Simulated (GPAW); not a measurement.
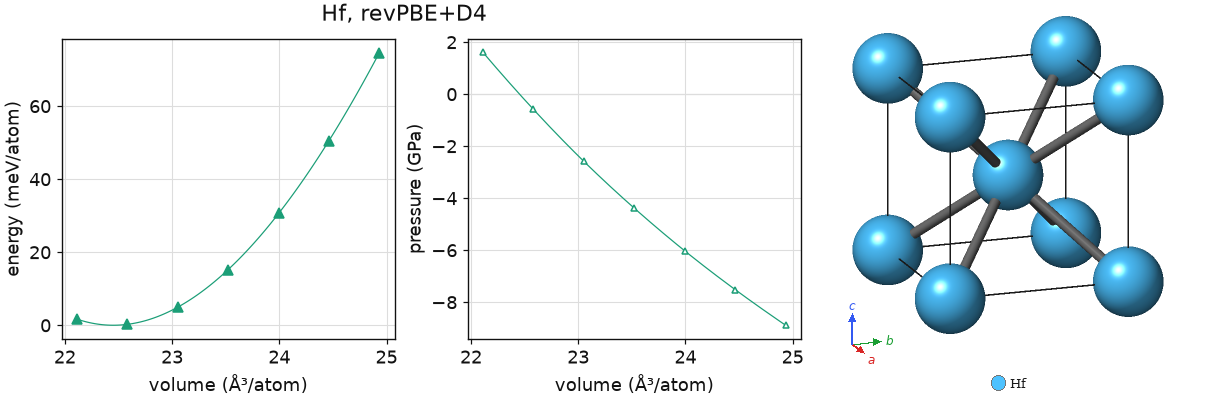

The figure shows the energy and pressure against volume for Hf, space group Im-3m (No. 229). The conventional cell is drawn beside the plot.

Cell as given: a = 3.126 Å, b = 3.126 Å, c = 3.126 Å, α = 109.47°, β = 109.47°, γ = 109.47°; 1 atom.

Calculation (GPAW 26.7.0): PAW DFT in plane waves, on a grid or in atomic orbitals, no spin polarisation; energies at scaled volumes of the given cell, shape and fractions fixed, counted from the fit's minimum, third-order Birch-Murnaghan fit. Level: revPBE with D4.

```
         setting                                 value
          k mesh                              10×10×10
     occupations                           Fermi–Dirac
  smearing width                               0.05 eV
      potentials  GPAW PAW data sets (gpaw data 1.2.1)
     wave cutoff                                600 eV
program settings                              basis pw
```

> How stiff is the solid, and where is its volume at rest?

A third-order Birch–Murnaghan fit gives V0 = 22.45 Å³/atom, B0 = 103 GPa and B′ = 3.6.

> Read off the course of the pressure.

It falls from 1.60 GPa at volume 22.11 Å³/atom to −8.89 GPa at 24.93 Å³/atom, and changes sign near 22.46 Å³/atom.

Cost: the revPBE+D4 equation of state behind this took 91 s on one thread of Intel Xeon at 2.7 GHz. The host was shared, so the time is rough.
